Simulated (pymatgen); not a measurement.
# The Debye–Waller factor in a powder pattern: NaBC₄O₈

NaBC₄O₈ in the orthorhombic space group Cmcm; a = 8.128 Å, b = 10.340 Å and c = 7.821 Å. The lines were computed for X-rays of 1.39222 Å by kinematic theory, once with the atoms at rest and then with B factors that average 0.65 Å², 1.30 Å² and 2.61 Å². Each pattern is scaled to its strongest line; the right panel compares each line with its height for atoms at rest, relative to the line at the lowest angle.

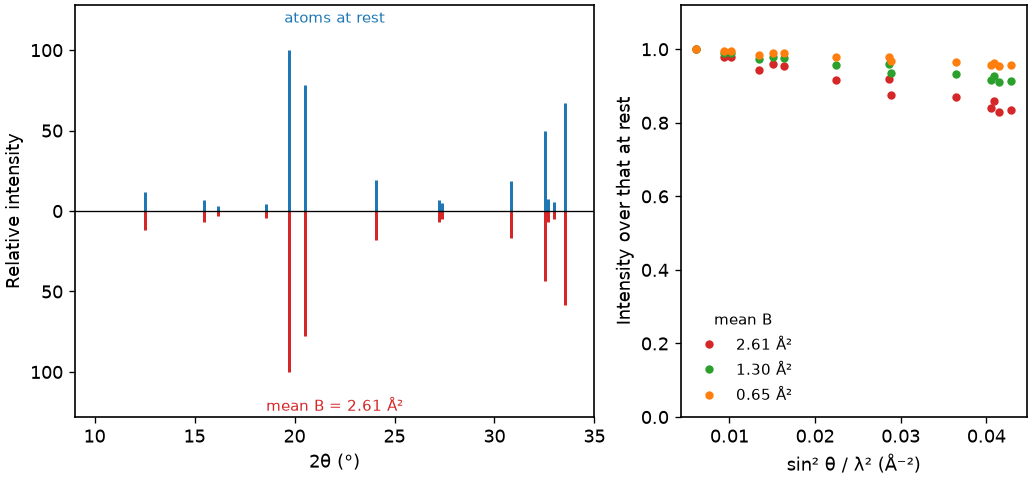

Thermal motion leaves every line where it is and weakens it by exp(−2B sin² θ/λ²), the more the higher the angle. (113) at 33.52°, the line at the highest angle that all runs share, keeps 84 % of its intensity when B averages 2.61 Å², measured against (110) at 12.51°. The formula with that mean B gives 83 %.

What the underlying runs cost (pymatgen, X-ray powder pattern, NaBC4O8): 4 runs, 3.9 to 4.3 s each, on 1 thread of Intel Xeon Platinum 8375C at 2.90GHz (Ice Lake), shared host.
